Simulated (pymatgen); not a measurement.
# MoSe₂ seen with X-rays and with neutrons

MoSe₂ (space group R3m, No. 160), a = 3.292 Å and c = 19.392 Å. Both patterns were computed from this one structure by kinematic theory, for Cu Kα₁ radiation (1.5406 Å) and neutrons of 1.1545 Å (nuclear scattering alone). The axis d doesn’t depend on the wavelength, so lines of the same planes stand at the same place.

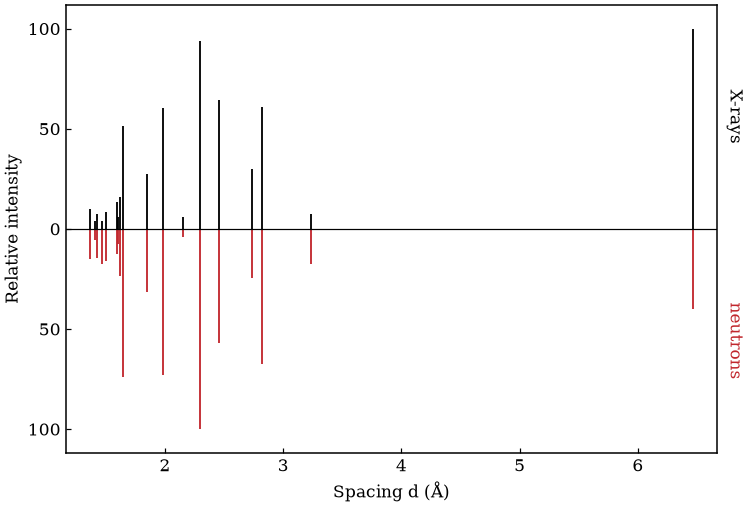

In the range that both cover, (003) (d = 6.464 Å) is the strongest line with X-rays and (015) (d = 2.297 Å) with neutrons. (003) goes from 100 % with X-rays to 40 % with neutrons. X-rays scatter from electrons, so Mo with 42 of them outweighs Se with 34, and the atoms' scattering falls off towards small d. Neutrons scatter from nuclei, without such a fall-off, and with scattering lengths that have nothing to do with the number of electrons: 6.7 fm for Mo and 8.0 fm for Se. The X-ray pattern was computed with the atoms at rest, the neutron pattern with B factors of 1.1 to 1.3 Å². Both patterns are scaled to their strongest line in the range shown; lines under about 2 % are missing. MoSe₂ normally takes another structure (P6₃/mmc).

Measured cost of the runs behind these results (pymatgen, MoSe2), all on 1 thread of Arm Neoverse V1, shared host:

| run | wall time |
| --- | --- |
| X-ray powder pattern | 1.6 s |
| neutron powder pattern | 1.5 s |
